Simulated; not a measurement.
## YF3 (Pnma): H_F, q = −1

How does the lattice of YF3 (Pnma) respond to H_F at charge −1, and which states lie at the filling edge? The model is a cell of 64 host atoms with 1 F taken out and 1 H put in.

Calculated with an electronic-structure code; plane-wave PAW DFT, PBEsol; relaxation and single points of a defect supercell at fixed charge in a uniform background.

### 1. The structure

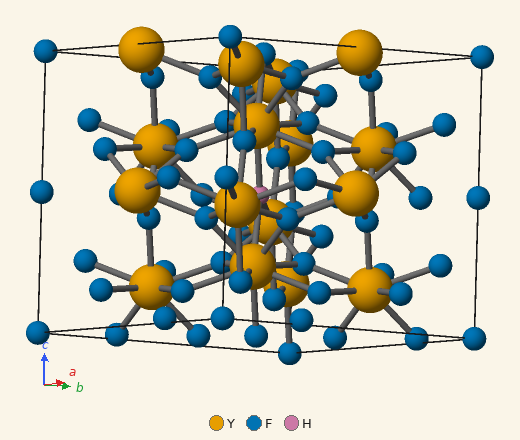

Start, viewed slightly off an axis; yttrium orange, fluorine blue, hydrogen pink. Bonds to atoms that aren't drawn are left out. Some periodic images of atoms are drawn too.

The cell holds 64 atoms: 16 Y, 47 F and 1 H. Its edges and angles: a = 9.320 Å, b = 9.320 Å, c = 8.738 Å, α = 90.0°, β = 90.0°, γ = 85.6°. It derives from YF3 (space group Pnma). Nearest the centre at fractional (0.363, 0.387, 0.545): H51 at 0.00 Å, Y37 at 2.28 Å, Y1 at 2.29 Å, Y5 at 2.50 Å, F15 at 2.57 Å, F31 at 2.57 Å, F41 at 2.76 Å, F58 at 2.76 Å. The cell carries charge −1.

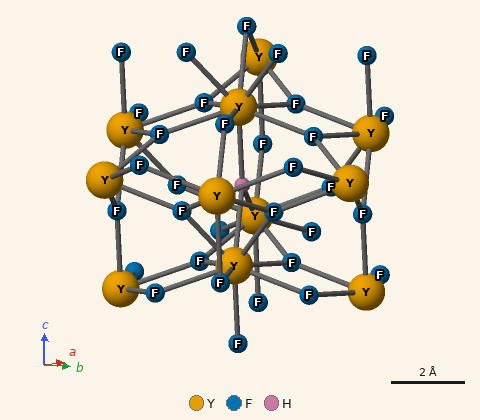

The atoms within 5 Å of the centre.

Coordinates:

```xyz
64
Lattice="6.3310 6.8394 0.0000 -6.3310 6.8394 0.0000 0.0000 0.0000 8.7381" Properties=species:S:1:pos:R:3 pbc="T T T"
Y    -2.3368    5.1295    4.1010
Y     3.9943    5.1295    4.1010
Y    -0.8287    1.7098    1.9165
Y    -0.8287    8.5492    1.9165
Y     0.8287    5.1295    2.4525
Y     0.8287   11.9689    2.4525
Y    -3.9943    8.5492    0.2680
Y     2.3368    8.5492    0.2680
F     1.0450    2.9878    1.6515
F     1.0450    9.8272    1.6515
F     2.1205    3.8515    3.8360
F     2.1205   10.6909    3.8360
F    -2.1205    7.2712    0.5330
F     4.2105    7.2712    0.5330
F    -1.0450    6.4075    2.7175
F     5.2860    6.4075    2.7175
F    -3.0192    8.5492    2.5753
F     3.3118    8.5492    2.5753
F    -0.1463    5.1295    0.3908
F    -0.1463   11.9689    0.3908
F     0.1463    1.7098    3.9782
F     0.1463    8.5492    3.9782
F    -3.3118    5.1295    1.7937
F     3.0192    5.1295    1.7937
F    -5.2860    7.2712    1.6515
F     1.0450    7.2712    1.6515
F    -4.2105    6.4075    3.8360
F     2.1205    6.4075    3.8360
F    -2.1205    2.9878    0.5330
F    -2.1205    9.8272    0.5330
F    -1.0450    3.8515    2.7175
F    -1.0450   10.6909    2.7175
Y    -2.3368    5.1295    8.4700
Y     3.9943    5.1295    8.4700
Y    -0.8287    1.7098    6.2855
Y    -0.8287    8.5492    6.2855
Y     0.8287    5.1295    6.8216
Y     0.8287   11.9689    6.8216
Y    -3.9943    8.5492    4.6370
Y     2.3368    8.5492    4.6370
F     1.0450    2.9878    6.0206
F     1.0450    9.8272    6.0206
F     2.1205    3.8515    8.2051
F     2.1205   10.6909    8.2051
F    -2.1205    7.2712    4.9020
F     4.2105    7.2712    4.9020
F    -1.0450    6.4075    7.0865
F     5.2860    6.4075    7.0865
F    -3.0192    8.5492    6.9444
F     3.3118    8.5492    6.9444
H    -0.1463    5.1295    4.7598
F    -0.1463   11.9689    4.7598
F     0.1463    1.7098    8.3472
F     0.1463    8.5492    8.3472
F    -3.3118    5.1295    6.1627
F     3.0192    5.1295    6.1627
F    -5.2860    7.2712    6.0206
F     1.0450    7.2712    6.0206
F    -4.2105    6.4075    8.2051
F     2.1205    6.4075    8.2051
F    -2.1205    2.9878    4.9020
F    -2.1205    9.8272    4.9020
F    -1.0450    3.8515    7.0865
F    -1.0450   10.6909    7.0865
```

The host's dielectric constants go in as inputs: (2.82, 2.74, 2.68) for the electrons alone, (10.04, 9.91, 15.72) with the ions, from a response run on this crystal (DFPT, PBEsol) at that run's own cell.

The cell's shortest repeat is 8.7 Å.

Spin is on, and the cell's moment is fixed at 1 μB.

### 2. Relaxing the atoms, PBEsol

Random displacements of about 0.05 Å break the site symmetry at the start, so that the relaxation can reach a distorted minimum if there is one. Forces are taken at one point at (¼, ¼, ¼). The cell holds 1 electron more than the neutral one, with a uniform background that keeps it neutral on the whole. The electron count is odd, so at least one spin is unpaired; this run locks the moment at 1 μB.

Input file qm1_M1.relax/input.yaml:

```yaml
crystal:
  lattice:
    - [6.33103595, 6.83936158, 0.0]
    - [-6.33103595, 6.83936158, 0.0]
    - [0.0, 0.0, 4.36903083]
  atoms:
    - { symbol: "Y", position: [0.19045052, 0.55954948, 0.93865484] }
    - { symbol: "Y", position: [0.69045052, 0.05954948, 0.93865484] }
    - { symbol: "Y", position: [0.05954948, 0.19045052, 0.43865484] }
    - { symbol: "Y", position: [0.55954948, 0.69045052, 0.43865484] }
    - { symbol: "Y", position: [0.44045052, 0.30954948, 0.56134516] }
    - { symbol: "Y", position: [0.94045052, 0.80954948, 0.56134516] }
    - { symbol: "Y", position: [0.30954948, 0.94045052, 0.06134516] }
    - { symbol: "Y", position: [0.80954948, 0.44045052, 0.06134516] }
    - { symbol: F, position: [0.30095837, 0.13589913, 0.3780092] }
    - { symbol: F, position: [0.80095837, 0.63589913, 0.3780092] }
    - { symbol: F, position: [0.44904163, 0.11410087, 0.8780092] }
    - { symbol: F, position: [0.94904163, 0.61410087, 0.8780092] }
    - { symbol: F, position: [0.36410087, 0.69904163, 0.1219908] }
    - { symbol: F, position: [0.86410087, 0.19904163, 0.1219908] }
    - { symbol: F, position: [0.38589913, 0.55095837, 0.6219908] }
    - { symbol: F, position: [0.88589913, 0.05095837, 0.6219908] }
    - { symbol: F, position: [0.38655222, 0.86344778, 0.58945129] }
    - { symbol: F, position: [0.88655222, 0.36344778, 0.58945129] }
    - { symbol: F, position: [0.36344778, 0.38655222, 0.08945129] }
    - { symbol: F, position: [0.86344778, 0.88655222, 0.08945129] }
    - { symbol: F, position: [0.13655222, 0.11344778, 0.91054871] }
    - { symbol: F, position: [0.63655222, 0.61344778, 0.91054871] }
    - { symbol: F, position: [0.11344778, 0.63655222, 0.41054871] }
    - { symbol: F, position: [0.61344778, 0.13655222, 0.41054871] }
    - { symbol: F, position: [0.11410087, 0.94904163, 0.3780092] }
    - { symbol: F, position: [0.61410087, 0.44904163, 0.3780092] }
    - { symbol: F, position: [0.13589913, 0.80095837, 0.8780092] }
    - { symbol: F, position: [0.63589913, 0.30095837, 0.8780092] }
    - { symbol: F, position: [0.05095837, 0.38589913, 0.1219908] }
    - { symbol: F, position: [0.55095837, 0.88589913, 0.1219908] }
    - { symbol: F, position: [0.19904163, 0.36410087, 0.6219908] }
    - { symbol: F, position: [0.69904163, 0.86410087, 0.6219908] }
  supercell: [1, 1, 2]
  defects: [{ substitution: { at: 50, symbol: H } }]
total_charge: -1
basis:
  ecutwfc: 420
  xc_grid: 2
hamiltonian:
  xc: pbesol
kpoints:
  mp_grid: { grid: [1, 1, 1], shift: [0.25, 0.25, 0.25] }
magnetization:
  spin_polarized: true
  initial_magnetization: 1
  spin_locking: { lock_magnetization: hard }
scf:
  occupations: { method: fixed }
  max_iter: 100
output:
  forces: true
  charged_corrections: { epsilon: [2.82, 2.74, 2.68], static_epsilon: [10.04, 9.91, 15.72] }
relax:
  f_tol: 0.02
  max_steps: 80
  random_displacement: { amplitude: 0.05, seed: 4976 }
checkpoint:
  write: "../qm1_M1.relax.run"
  compress: false
  write_wavefunctions: true
  write_every: 100000
```

Launch:

```sh
> dft run input.yaml --threads 4 --pin off --max-ram 7536MiB --backend cpu --events-out ev --progress --plain --runs-dir out
```

Numbers of over 12 decimals in the logs are rounded to 6 here.

What it wrote:

```text
[... repeated set-up lines and file paths are left out, and long positions are rounded to six places ...]
Engine: dft, aarch64-unknown-linux-gnu
Pseudopotentials: kind: paw
Pseudopotential: Y, paw, valence charge 11, recommended cutoff 420 eV (normal), Y.paw
Pseudopotential: F, paw, valence charge 7, recommended cutoff 420 eV (normal), F.paw
Pseudopotential: H, paw, valence charge 1, recommended cutoff 420 eV (normal), H.paw
Functional definition: PBEsol
  exchange = pbesol_x
  correlation = pbesol_c
Crystal: 64 atoms, lattice volume = 756.720 Å³
Basis set: ecut = 420 eV, 14795 PW (Γ), exchange–correlation on 128×128×120 points (8 copies of the dense FFT grid, shifted against one another)
Bands: 318, of which v1, the nominal top of the filled ones, is band 254 counted from 1 (253 counted from 0)
Symmetry: 1 space group operations
k-points: 1
Non-local potential: Y, projectors of the file, l = 0: 3, l = 1: 2, l = 2: 2, l = 3: 1
Non-local potential: F, projectors of the file, l = 0: 2, l = 1: 2, l = 2: 1
Non-local potential: H, projectors of the file, l = 0: 2, l = 1: 1
PAW form: soft (Blöchl's): semilocal exchange-correlation on the pseudo side does not see the compensation charge
PAW frozen core: Y, regenerated for the run's functional, and the local potential with it (the file was generated under x = pbe(κ = 0.804, μ = 0.219515), c = pbe(β = 0.066725))
PAW frozen core: F, regenerated for the run's functional, and the local potential with it (the file was generated under x = pbe(κ = 0.804, μ = 0.219515), c = pbe(β = 0.066725))
PAW one-centre angular grid: Y, 590 points (default); XC on 64 Gauss nodes
PAW one-centre angular grid: F, 110 points (default); XC on 64 Gauss nodes
PAW one-centre angular grid: H, 110 points (default); XC on 64 Gauss nodes
Initial density: superposition of atomic densities (chi_scale 0.1, normalization cell, long waves kept (reshape's long-wave potential 0.33 eV rms))
Starting moments: Σ|m| = 1 μB on 64 of 64 sites
Initial wavefunctions: pseudopotential atomic-orbital guess
Functional: x = pbesol(κ = 0.804, μ = 0.123457), c = pbesol(β = 0.046)
SCF iter   1: F=—  HF=-98503.318994 eV  |F-HF|=—  |Δ(HF+E_count)|=         —  Δρ=5.98e-2 (↑5.98e-2 ↓5.76e-2)  dr2=1.04e2  dr2_m=8.09e-2  M=1.000 μB ∫|m|=1.057 μB  β_m=0.30  ethr=3.10e-3  ⟨swp⟩=5.0  Hψ=2116  notcnv=0  defer=120
preconditioner: auto → Resta (q_TF=auto, 2.552 Å⁻¹)  ε∞=4.4  [insulator: Δε(μ)=0.231 eV  Ē_g=16.007 eV  n_scr=218 (ndim 8)  ℏωp=29.4 eV  f_vac=0.000  ε∞_Penn≈4.4]
spin=Collinear: Resta preconditioning applied to the charge; magnetization (m = ρ↑ − ρ↓) channel mixes plain (no charge-response kernel on spin).
SCF iter   2: F=—  HF=-98481.535210 eV  |F-HF|=—  |Δ(HF+E_count)|=    2.18e1  Δρ=2.38e-2 (↑2.38e-2 ↓2.24e-2)  dr2=2.56e1  dr2_m=4.19e-2  M=1.000 μB ∫|m|=1.046 μB  β_m=0.40  ethr=3.10e-3  ⟨swp⟩=3.0  Hψ=1055  notcnv=0  defer=124
SCF iter   3: F=—  HF=-98474.998862 eV  |F-HF|=—  |Δ(HF+E_count)|=    6.54e0  Δρ=9.67e-3 (↑9.67e-3 ↓9.51e-3)  dr2=5.85e0  dr2_m=1.02e-2  M=1.000 μB ∫|m|=1.038 μB  β_m=0.62  ethr=3.10e-3  ⟨swp⟩=3.0  Hψ=1002  notcnv=0  defer=118
SCF iter   4: F=—  HF=-98473.287121 eV  |F-HF|=—  |Δ(HF+E_count)|=    1.71e0  Δρ=8.03e-3 (↑8.03e-3 ↓3.41e-3)  dr2=1.56e0  dr2_m=9.97e-2  M=1.000 μB ∫|m|=1.097 μB  β_m=0.71  ethr=1.15e-3  ⟨swp⟩=4.5  Hψ=1476  notcnv=0  defer=123
SCF iter   5: F=—  HF=-98473.307887 eV  |F-HF|=—  |Δ(HF+E_count)|=   2.08e-2  Δρ=3.24e-3 (↑3.24e-3 ↓1.82e-3)  dr2=3.16e-1  dr2_m=1.35e-2  M=1.000 μB ∫|m|=1.061 μB  β_m=0.70  ethr=3.08e-4  ⟨swp⟩=3.5  Hψ=721  notcnv=0  defer=124
SCF iter   6: F=—  HF=-98473.315848 eV  |F-HF|=—  |Δ(HF+E_count)|=   7.96e-3  Δρ=2.68e-3 (↑2.68e-3 ↓1.41e-3)  dr2=2.11e-1  dr2_m=9.19e-3  M=1.000 μB ∫|m|=1.062 μB  β_m=0.68  ethr=6.23e-5  ⟨swp⟩=2.0  Hψ=687  notcnv=0  defer=125
SCF iter   7: F=—  HF=-98473.304397 eV  |F-HF|=—  |Δ(HF+E_count)|=   1.15e-2  Δρ=2.05e-3 (↑2.05e-3 ↓2.66e-4)  dr2=1.27e-1  dr2_m=7.14e-3  M=1.000 μB ∫|m|=1.062 μB  β_m=0.82  ethr=4.16e-5  ⟨swp⟩=3.0  Hψ=537  notcnv=0  defer=125
SCF iter   8: F=—  HF=-98473.291452 eV  |F-HF|=—  |Δ(HF+E_count)|=   1.29e-2  Δρ=1.21e-3 (↑1.21e-3 ↓1.04e-4)  dr2=4.55e-2  dr2_m=2.48e-3  M=1.000 μB ∫|m|=1.059 μB  β_m=0.90  ethr=2.51e-5  ⟨swp⟩=4.0  Hψ=541  notcnv=0  defer=125
SCF iter   9: F=—  HF=-98473.285874 eV  |F-HF|=—  |Δ(HF+E_count)|=   5.58e-3  Δρ=3.17e-4 (↑3.17e-4 ↓9.36e-5)  dr2=2.53e-3  dr2_m=1.51e-4  M=1.000 μB ∫|m|=1.057 μB  β_m=0.95  ethr=8.97e-6  ⟨swp⟩=4.0  Hψ=626  notcnv=0  defer=125
SCF iter  10: F=—  HF=-98473.287291 eV  |F-HF|=—  |Δ(HF+E_count)|=   1.42e-3  Δρ=3.37e-4 (↑3.37e-4 ↓9.01e-5)  dr2=2.78e-3  dr2_m=1.80e-4  M=1.000 μB ∫|m|=1.058 μB  β_m=0.95  ethr=5.00e-7  ⟨swp⟩=2.5  Hψ=1061  notcnv=0  defer=125
SCF iter  11: F=—  HF=-98473.287268 eV  |F-HF|=—  |Δ(HF+E_count)|=   2.27e-5  Δρ=2.68e-4 (↑2.68e-4 ↓7.30e-5)  dr2=1.74e-3  dr2_m=1.17e-4  M=1.000 μB ∫|m|=1.058 μB  β_m=0.77  ethr=5.00e-7  ⟨swp⟩=3.0  Hψ=1033  notcnv=0  defer=125
SCF iter  12: F=—  HF=-98473.287159 eV  |F-HF|=—  |Δ(HF+E_count)|=   1.09e-4  Δρ=1.24e-4 (↑1.24e-4 ↓2.43e-5)  dr2=3.88e-4  dr2_m=2.56e-5  M=1.000 μB ∫|m|=1.058 μB  β_m=0.88  ethr=3.43e-7  ⟨swp⟩=1.5  Hψ=529  notcnv=0  defer=125
[...]
relax step   6: F+E_penalty+E_count = -98474.37609364 eV  Δ(F+E_penalty+E_count) = -4.865e-3 eV  max|allowed force component| = 7.333e-2 eV/Å  Δτ_max = 0.0432 Å  (7 SCF iters, dr2 threshold 5.69e-7 eV, accepted)
relax step   7: F+E_penalty+E_count = -98474.37796548 eV  Δ(F+E_penalty+E_count) = -1.872e-3 eV  max|allowed force component| = 3.157e-2 eV/Å  Δτ_max = 0.0148 Å  (5 SCF iters, dr2 threshold 2.17e-6 eV, accepted)
relax step   8: F+E_penalty+E_count = -98474.37794609 eV  Δ(F+E_penalty+E_count) = +1.939e-5 eV  max|allowed force component| = 4.551e-2 eV/Å  Δτ_max = 0.0123 Å  (7 SCF iters, rejected (line search))
relax step   9: F+E_penalty+E_count = -98474.37796559 eV  Δ(F+E_penalty+E_count) = -1.100e-7 eV  max|allowed force component| = 3.161e-2 eV/Å  Δτ_max = 0.0000 Å  (7 SCF iters, accepted)
relax step  10: F+E_penalty+E_count = -98474.37794591 eV  Δ(F+E_penalty+E_count) = +1.968e-5 eV  max|allowed force component| = 4.558e-2 eV/Å  Δτ_max = 0.0123 Å  (7 SCF iters, rejected (line search))
[...]
relax step  11: F+E_penalty+E_count = -98474.37839725 eV  Δ(F+E_penalty+E_count) = -4.317e-4 eV  max|allowed force component| = 1.290e-2 eV/Å  Δτ_max = 0.0060 Å  (6 SCF iters, accepted)
NSCF: frozen V_eff on 1 k-points
the band table was solved once a step of the walk had ended and its energy, with any forces and stress, was formed, with the checks that follow a solve (2664 applications of the Hamiltonian). They found nothing against the state; [...]
SCF converged after 6 iterations
Stability checked in part: among states of this total moment the steps that led to this state did not find it unstable. No probe was made; neither looks for a lower state of another moment (fixed_total_moment; see scf.lower_state_search)
Magnetization: 1.0000 μB (254.0000 up, 253.0000 down)
Absolute magnetization: 1.0496 μB (∫|ρ↑−ρ↓|, with the PAW one-centre terms)
Spin contamination: 0.0014 ħ² per cell (⟨S²⟩ above its minimum at these occupations)
Per-site moments (μB) at R_I (Å): [(0.125166, 0.908173), (0.000643283, 0.936248), (0.00114943, 0.936653), [... 61 left out ...]
Free energy (F): -98474.378397 eV
Harris-Foulkes:  -98474.378397 eV  (|F-HF|=3.62e-9)
Internal energy: -98474.378397 eV  (E = F + TS)
E sigma→0 (E₀):  -98474.378397 eV
Fermi energy:    12.458699 (↑ 12.458699, ↓ 7.408856) eV
--- Per-component energies (eV) ---
  E_band       = -2563.478536
  E_kinetic    = 14631.789799
  E_local      = -32598.097908  (includes V_loc(G=0)·N_el)
  E_nonlocal   = 4287.874704
  E_hartree    = 11545.970223
  E_xc         = -6492.804631
  E_vxc        = -8003.328311  (∫ρ·V_xc dr)
  E_paw        = -53482.745242  (= ΣΔE_a)
  E_vpaw       = -3973.752540  (= ΣTr[D̂ρ^β])
  E_aug_tail   = 0.095065  (compensation charges beyond the density's cutoff)
  E_ewald      = -36370.835576
  E_core_change = 4.375168  (= ΣΔE_core)
  E_smearing   = -0.000000  (= −TS)
  E_closure    = -0.000000  (closes the sum)
  E_deformation_potential = -16.864987  (in the stress; not in F)
  Σ components = -98474.378397   (vs F -98474.378397, Δ=0.00e0)
--- Forces (eV/Å), atoms counted from 1 ---
  atom   1  Y      0.00657308    -0.00068621     0.00864585
  atom   2  Y     -0.00104008     0.00043000    -0.00436248
  [... 2 atoms left out ...]
  atom   5  Y      0.00570853    -0.00105737    -0.00025575
  [... 5 atoms left out ...]
  atom  11  F     -0.00481038     0.00140528     0.00122598
  [... 3 atoms left out ...]
  atom  15  F     -0.00039132    -0.00336885    -0.00447865
  [... 12 atoms left out ...]
  atom  28  F     -0.00522882    -0.00191074     0.00119600
  [... 2 atoms left out ...]
  atom  31  F     -0.00108007     0.00298064    -0.00500612
  [... 5 atoms left out ...]
  atom  37  Y      0.00444018    -0.00136744     0.01289542
  [... 3 atoms left out ...]
  atom  41  F     -0.00217467     0.00150534    -0.00019573
  [... 9 atoms left out ...]
  atom  51  H     -0.00861445     0.00087190     0.00082902
  [... 6 atoms left out ...]
  atom  58  F     -0.00166394    -0.00040511    -0.00061975
  [... 6 atoms left out ...]
  max |Σ_I F_I| component: 7.18e-5 eV/Å
--- Charged-cell corrections in eV (Makov–Payne, q = -1.000 e, ε = [10.040, 9.910, 15.720]) ---
  F (periodic)     = -98474.378397  (uncorrected; the corrections below are reported, never added to it)
  E_corr1          = +0.187644  (monopole, q²α_M/2ε̄L, of the cell on which ε is isotropic)
  F Makov-Payne    = -98474.190753  (F + E_corr1; no measured alignment; for a localised charge, not one spread in a band: unchecked)
  no potential alignment in this run, which stands beside a crystal: run the host's input off dft write-host-input, and read the two finished runs by dft place-levels (neither reads a slab, a wire or a sheet, whose cell leaves a vacuum)
--- Band table (eV) ---
  k-point 0 ↑: bands = ["-33.1281", "-33.1141", "-33.1096", "-33.1024", [... 310 left out ...] "15.5146", "15.5330", "15.5476", "15.5720"]
  k-point 0 ↓: bands = ["-33.1266", "-33.1128", "-33.1083", "-33.1010", [... 310 left out ...] "15.5349", "15.5502", "15.5611", "15.5963"]
--- Relaxed structure (11 steps of the walk, 9 accepted, 0 SCFs on fresh bases) ---
  F+E_penalty+E_count = -98474.37839725 eV   max|allowed force component| = 1.290e-2 eV/Å
  atoms:
    - { symbol: Y, position: [0.204420, 0.545752, 0.487013] }
    - { symbol: Y, position: [0.691501, 0.058660, 0.466957] }
    [... 2 atoms left out ...]
    - { symbol: Y, position: [0.439699, 0.310505, 0.280347] }
    [... 5 atoms left out ...]
    - { symbol: F, position: [0.450871, 0.109082, 0.436216] }
    [... 3 atoms left out ...]
    - { symbol: F, position: [0.388059, 0.554627, 0.313327] }
    [... 12 atoms left out ...]
    - { symbol: F, position: [0.641071, 0.299316, 0.436233] }
    [... 2 atoms left out ...]
    - { symbol: F, position: [0.195525, 0.362197, 0.313189] }
    [... 5 atoms left out ...]
    - { symbol: Y, position: [0.435675, 0.314493, 0.757641] }
    [... 3 atoms left out ...]
    - { symbol: F, position: [0.297299, 0.136525, 0.682709] }
    [... 9 atoms left out ...]
    - { symbol: H, position: [0.376436, 0.373523, 0.522712] }
    [... 6 atoms left out ...]
    - { symbol: F, position: [0.613597, 0.452879, 0.682687] }
    [... 6 atoms left out ...]
```

Elapsed: 4.7 min, on 4 threads of Arm Neoverse V1, shared host; peak memory 2.7 GiB.

Step by step:

| step | energy less that of the first step (eV) | largest force component (eV/Å) |
| --- | --- | --- |
| 1 | 0.0000 | 1.1109 |
| 2 | -0.7356 | 0.5850 |
| 3 | -0.9736 | 0.9170 |
| 4 | -1.0762 | 0.1500 |
| 5 | -1.0841 | 0.0954 |
| 6 | -1.0890 | 0.0733 |
| 7 | -1.0908 | 0.0316 |
| 8 | -1.0908 | 0.0455 |
| 9 | -1.0908 | 0.0316 |
| 10 | -1.0908 | 0.0456 |
| 11 | -1.0913 | 0.0129 |

Relaxation steps 8, 10 were tried and not accepted.

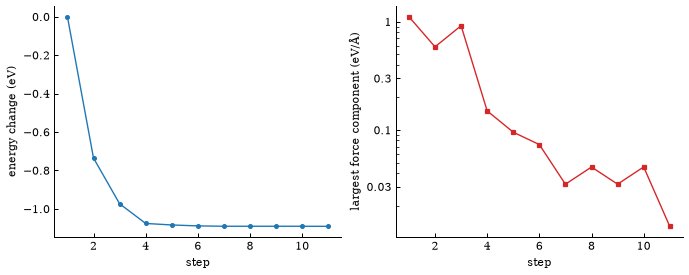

Energy and largest force along the relaxation.

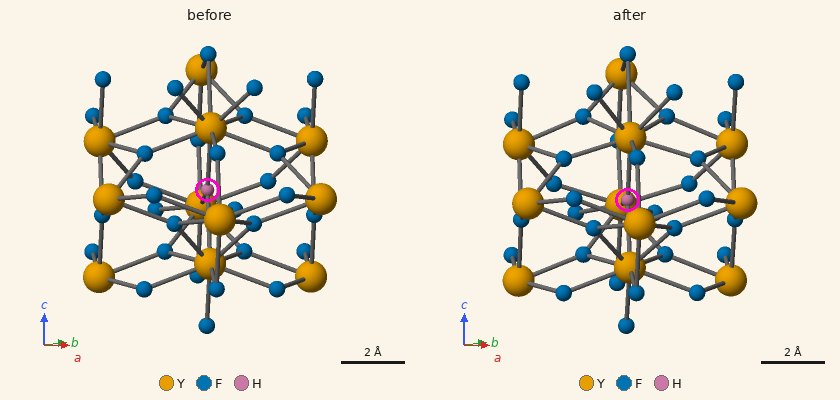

Before and after: the atoms that start within 5 Å of the centre. H51, which moves most, is ringed if it is among them.

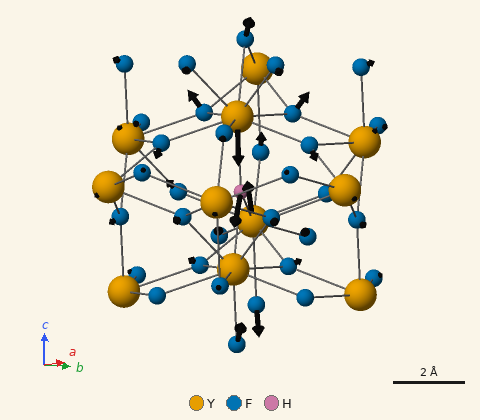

Displacements in the relaxation from the typed sites near the centre, exaggerated, the mean shift taken out; the longest in the cell stands for 0.25 Å.

The atoms that moved most (Å, from the sites as typed, ahead of the random displacement, the mean shift of all atoms taken out):

| atom | dx | dy | dz | length |
| --- | --- | --- | --- | --- |
| H51 | 0.164 | -0.001 | -0.191 | 0.251 |
| Y1 | 0.175 | 0.000 | 0.156 | 0.234 |
| Y37 | -0.063 | 0.000 | -0.200 | 0.209 |
| F23 | -0.093 | 0.000 | -0.138 | 0.166 |
| F19 | -0.120 | 0.000 | 0.109 | 0.163 |
| F63 | 0.013 | -0.070 | 0.092 | 0.117 |
| F47 | 0.013 | 0.070 | 0.092 | 0.116 |
| F55 | -0.012 | 0.000 | 0.077 | 0.078 |

The largest force component ends at 0.0129 eV/Å, within the tolerance of 0.02 eV/Å. The energy fell by 1.09 eV, counted from the randomly displaced start.

Neighbours of H51 at the end:

| atom | distance (Å) |
| --- | --- |
| Y37 | 2.185 |
| Y1 | 2.202 |
| Y5 | 2.264 |
| F31 | 2.497 |
| F15 | 2.497 |
| F11 | 2.620 |
| F28 | 2.621 |
| F41 | 2.762 |
| F58 | 2.764 |

(Part 1 of 2 ends here.)

[Logs are printed without paths, hosts, clocks, repeated set-up lines and the standing remarks that a program may print on its own settings, such as how far it seeks lower states.]

[Hosts, paths, dates, database ids (printed as entryN), source tags and the programs' standing remarks are cut or masked in the printed files.]

[A defect's name tells the site on which it was built; relaxed atoms can leave that site.]

[For some hosts the program warned that the k-mesh of the response run may be too coarse for force constants and the static dielectric constant; such warnings are not shown here.]
